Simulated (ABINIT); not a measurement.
## Dielectric calculation of WO3 (part 1 of 3)

WO3 (Pm-3m, 4 atoms in the cell), computed with Kohn-Sham DFT of a periodic cell, PBE, PseudoDojo NC SR PBE v0.4.1 standard, no spin polarisation (ABINIT 10.8.3).

The structure derives from a Materials Project entry.

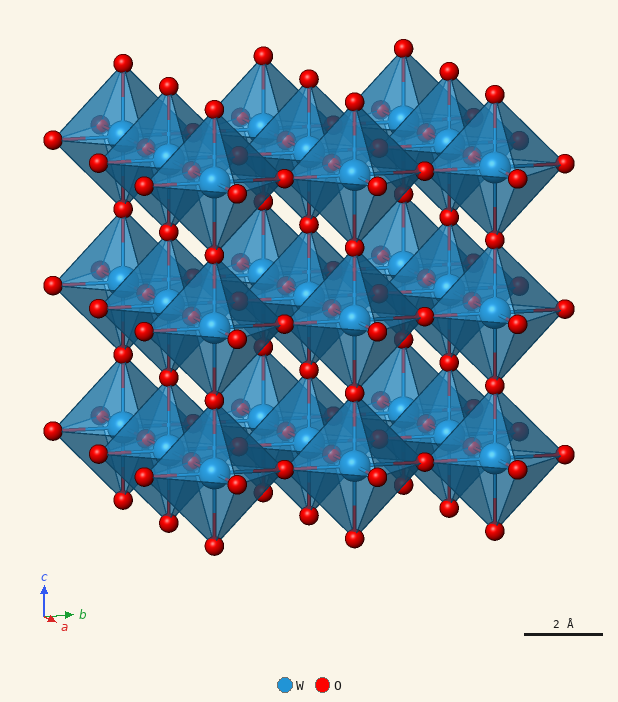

**Figure 1.** The structure as given in the input (polyhedral view of the cell of the calculation, repeated 2 × 2 × 2, seen slightly off an axis; polyhedra are completed across the faces of the cell).

Input file
```
# Datasets
ndtset 3

# Pseudopotentials
pp_dirpath "./"
pseudos "W.upf, O.upf"

# Structure
acell 3*1.0 Angstrom
rprim
     3.8062047500     0.0000000000     0.0000000000
     0.0000000000     3.8062047500     0.0000000000
     0.0000000000     0.0000000000     3.8062047500
ntypat 2
znucl 74 8
natom 4
typat 1 2 2 2
xred
            0.0            0.0            0.0
            1/2            0.0            0.0
            0.0            1/2            0.0
            0.0            0.0            1/2

# Plane-wave basis
ecut 35.0

# k points
ngkpt 4 4 4
nshiftk 1
shiftk 0.5 0.5 0.5

# Exchange and correlation
ixc 11

# Bands and occupations
nband 16
occopt 1

# SCF cycle
nstep 80
diemac 6.0

# Output
prteig 0
prtebands 0
prtwf 0
prtden 0
prtpot 0

# Dataset 1: ground state
kptopt1 1
tolvrs1 1.0e-15
prtwf1 1

# Dataset 2: derivatives of the wave functions by k
iscf2 -3
rfelfd2 2
rfdir2 1 1 1
getwfk2 1
kptopt2 2
nqpt2 1
qpt2 0.0 0.0 0.0
tolwfr2 1.0e-18
prtwf2 1

# Dataset 3: response at q = 0 to electric field
rfelfd3 3
rfdir3 1 1 1
getwfk3 1
getddk3 2
kptopt3 2
nqpt3 1
qpt3 0.0 0.0 0.0
tolvrs3 1.0e-8
```

File mrgddb.in
```
merged_DDB
WO3
2
runo_DS1_DDB
runo_DS3_DDB
```

File anaddb.abi
```
ddb_filepath "merged_DDB"
output_file "anaddb.abo"
outdata_prefix "ana"
asr 1
chneut 1
dipdip 1
dieflag 2
enunit 0
```

Command:
```bash
mpirun --bind-to none -np 4 abinit run.abi > log 2>&1
mrgddb < mrgddb.in > mrgddb.log 2>&1
anaddb anaddb.abi > anaddb.log 2>&1
```

Log
```
.Version 10.8.3 of ABINIT
 DATASET    1 : space group Pm -3 m (#221); Bravais cP (primitive cubic)
================================================================================
 Values of the parameters that define the memory need for DATASET  1.
     intxc =       0    ionmov =       0      iscf =       7    lmnmax =       8
     lnmax =       8     mgfft =      40  mpssoang =       4    mqgrid =    3001
     natom =       4  nloc_mem =       1    nspden =       1   nspinor =       1
    nsppol =       1      nsym =      48    n1xccc =    2501    ntypat =       2
    occopt =       1   xclevel =       2
       mpw =        3695          nfft =       64000          nkpt =           4
================================================================================
================================================================================

 DATASET    2 : space group Pm -3 m (#221); Bravais cP (primitive cubic)
================================================================================
 Values of the parameters that define the memory need for DATASET  2 (RF).
     intxc =       0      iscf =      -3    lmnmax =       8     lnmax =       8
     mgfft =      40  mpssoang =       4    mqgrid =    3001     natom =       4
  nloc_mem =       1    nspden =       1   nspinor =       1    nsppol =       1
      nsym =      48    n1xccc =    2501    ntypat =       2    occopt =       1
   xclevel =       2
      nfft =       64000          nkpt =          32
================================================================================
================================================================================

 DATASET    3 : space group Pm -3 m (#221); Bravais cP (primitive cubic)
================================================================================
 Values of the parameters that define the memory need for DATASET  3 (RF).
     intxc =       0      iscf =       7    lmnmax =       8     lnmax =       8
     mgfft =      40  mpssoang =       4    mqgrid =    3001     natom =       4
  nloc_mem =       1    nspden =       1   nspinor =       1    nsppol =       1
      nsym =      48    n1xccc =    2501    ntypat =       2    occopt =       1
   xclevel =       2
      nfft =       64000          nkpt =          32
================================================================================
================================================================================

--------------------------------------------------------------------------------
------------- Echo of variables that govern the present computation ------------
--------------------------------------------------------------------------------
 -outvars: echo values of preprocessed input variables --------
            acell      1.8897261259E+00  1.8897261259E+00  1.8897261259E+00 Bohr
              amu      1.83850000E+02  1.59994000E+01
           diemac      6.00000000E+00
             ecut      3.50000000E+01 Hartree
           getddk1          0
           getddk2          0
           getddk3          2
           getwfk1          0
           getwfk2          1
           getwfk3          1
             iscf1          7
             iscf2         -3
             iscf3          7
              ixc          11
           jdtset        1    2    3
           kptopt1          1
           kptopt2          2
           kptopt3          2
         kptrlatt        4    0    0      0    4    0      0    0    4
          kptrlen      2.87707382E+01
            natom           4
            nband1         16
            nband2         16
            nband3         16
           ndtset           3
            ngfft          40      40      40
             nkpt1          4
             nkpt2         32
             nkpt3         32
             nqpt1          0
             nqpt2          1
             nqpt3          1
            nstep          80
             nsym          48
           ntypat           2
        optdriver1          0
        optdriver2          1
        optdriver3          1
           prtden           0
        prtebands           0
           prteig           0
            prtwf1          1
            prtwf2          1
            prtwf3          0
           rfelfd1          0
           rfelfd2          2
           rfelfd3          3
            rprim      3.8062047500E+00  0.0000000000E+00  0.0000000000E+00
                       0.0000000000E+00  3.8062047500E+00  0.0000000000E+00
                       0.0000000000E+00  0.0000000000E+00  3.8062047500E+00
           shiftk      5.00000000E-01  5.00000000E-01  5.00000000E-01
          spgroup         221
           tolvrs1     1.00000000E-15
           tolvrs2     0.00000000E+00
           tolvrs3     1.00000000E-08
           tolwfr1     0.00000000E+00
           tolwfr2     1.00000000E-18
           tolwfr3     0.00000000E+00
            typat      1  2  2  2
           xangst      0.0000000000E+00  0.0000000000E+00  0.0000000000E+00
                       1.9031023750E+00  0.0000000000E+00  0.0000000000E+00
                       0.0000000000E+00  1.9031023750E+00  0.0000000000E+00
                       0.0000000000E+00  0.0000000000E+00  1.9031023750E+00
            xcart      0.0000000000E+00  0.0000000000E+00  0.0000000000E+00
                       3.5963422783E+00  0.0000000000E+00  0.0000000000E+00
                       0.0000000000E+00  3.5963422783E+00  0.0000000000E+00
                       0.0000000000E+00  0.0000000000E+00  3.5963422783E+00
             xred      0.0000000000E+00  0.0000000000E+00  0.0000000000E+00
                       5.0000000000E-01  0.0000000000E+00  0.0000000000E+00
                       0.0000000000E+00  5.0000000000E-01  0.0000000000E+00
                       0.0000000000E+00  0.0000000000E+00  5.0000000000E-01
            znucl       74.00000    8.00000

================================================================================

 chkinp: Checking input parameters for consistency, jdtset=   1.

 chkinp: Checking input parameters for consistency, jdtset=   2.

 chkinp: Checking input parameters for consistency, jdtset=   3.

================================================================================
== DATASET  1 ==================================================================

--- !DatasetInfo
iteration_state: {dtset: 1, }
dimensions: {natom: 4, nkpt: 4, mband: 16, nsppol: 1, nspinor: 1, nspden: 1, mpw: 3695, }
cutoff_energies: {ecut:  35.0, pawecutdg:  -1.0, }
electrons: {nelect:   3.20000000E+01, charge:   0.00000000E+00, occopt:   1.00000000E+00, tsmear:   1.00000000E-02, }
meta: {optdriver: 0, ionmov: 0, optcell: 0, iscf: 7, paral_kgb: 0, }
...

 Exchange-correlation functional for the present dataset will be:
  GGA: Perdew-Burke-Ernzerhof functional - ixc=11
  J.P.Perdew, K.Burke, M.Ernzerhof, PRL 77, 3865 (1996)

 Real(R)+Recip(G) space primitive vectors, cartesian coordinates (Bohr,Bohr^-1):
 R(1)=  7.1926846  0.0000000  0.0000000  G(1)=  0.1390301  0.0000000  0.0000000
 R(2)=  0.0000000  7.1926846  0.0000000  G(2)=  0.0000000  0.1390301  0.0000000
 R(3)=  0.0000000  0.0000000  7.1926846  G(3)=  0.0000000  0.0000000  0.1390301
 Unit cell volume ucvol=  3.7211146E+02 bohr^3
 Angles (23,13,12)=  9.00000000E+01  9.00000000E+01  9.00000000E+01 degrees

 getcut: wavevector=  0.0000  0.0000  0.0000  ngfft=  40  40  40
         ecut(hartree)=     35.000   => boxcut(ratio)=   2.08819

--- Pseudopotential description ------------------------------------------------
- pspini: atom type   1  psp file is ./W.upf
  74.00000  14.00000  171031                  znucl, zion, pspdat
12 -101130 3 -1 1396                          pspcod,pspxc,lmax,lloc,mmax
     nproj     2     2     2     2

- pspini: atom type   2  psp file is ./O.upf
   8.00000   6.00000  171031                  znucl, zion, pspdat
12 -101130 2 -1 936                           pspcod,pspxc,lmax,lloc,mmax
     nproj     2     2     1     0

   9.69400356E+02                                ecore*ucvol(ha*bohr**3)
--------------------------------------------------------------------------------

================================================================================

--- !BeginCycle
iteration_state: {dtset: 1, }
solver: {iscf: 7, nstep: 80, nline: 4, wfoptalg: 0, }
tolerances: {tolvrs: 1.00E-15, }
...

     iter   Etot(hartree)      deltaE(h)  residm     vres2
 ETOT  1  -125.03002440632    -1.250E+02 1.535E-01 8.507E+02
 ETOT  2  -124.42535569678     6.047E-01 1.325E-02 2.916E+03
 ETOT  3  -125.50178947280    -1.076E+00 2.090E-02 1.509E+02
 ETOT  4  -125.52192927206    -2.014E-02 9.154E-04 7.825E+01
 ETOT  5  -125.53886508401    -1.694E-02 9.090E-05 8.117E+00
 ETOT  6  -125.54100817761    -2.143E-03 5.265E-05 1.449E-01
 ETOT  7  -125.54105099369    -4.282E-05 3.211E-06 2.213E-02
 ETOT  8  -125.54105882373    -7.830E-06 2.063E-07 1.189E-03
 ETOT  9  -125.54105931630    -4.926E-07 3.951E-08 1.106E-05
 ETOT 10  -125.54105933408    -1.778E-08 3.714E-09 1.580E-06
 ETOT 11  -125.54105933646    -2.380E-09 1.070E-09 2.826E-07
 ETOT 12  -125.54105933683    -3.782E-10 1.035E-10 4.692E-08
 ETOT 13  -125.54105933690    -6.048E-11 2.968E-11 3.859E-09
 ETOT 14  -125.54105933691    -1.177E-11 3.131E-12 5.540E-10
 ETOT 15  -125.54105933691    -7.105E-13 9.134E-13 1.600E-10
 ETOT 16  -125.54105933691    -5.400E-13 8.834E-14 3.539E-12
 ETOT 17  -125.54105933691    -3.737E-12 2.625E-14 8.233E-12
 ETOT 18  -125.54105933691    -8.384E-13 2.501E-15 2.471E-14
 ETOT 19  -125.54105933691    -1.151E-12 8.090E-16 4.536E-14
 ETOT 20  -125.54105933692    -2.260E-12 6.789E-17 1.350E-14
 ETOT 21  -125.54105933691     1.140E-11 2.297E-17 6.591E-16

 At SCF step   21       vres2   =  6.59E-16 < tolvrs=  1.00E-15 =>converged.

 Cartesian components of stress tensor (hartree/bohr^3)
  sigma(1 1)= -5.37114740E-05  sigma(3 2)=  0.00000000E+00
  sigma(2 2)= -5.37114740E-05  sigma(3 1)=  0.00000000E+00
  sigma(3 3)= -5.37114740E-05  sigma(2 1)=  0.00000000E+00
```

Time and hardware: the ABINIT run behind this (4 atoms in its input) took 2 min of wall time on 4 MPI ranks of Arm Neoverse V1. The host was shared with other jobs.
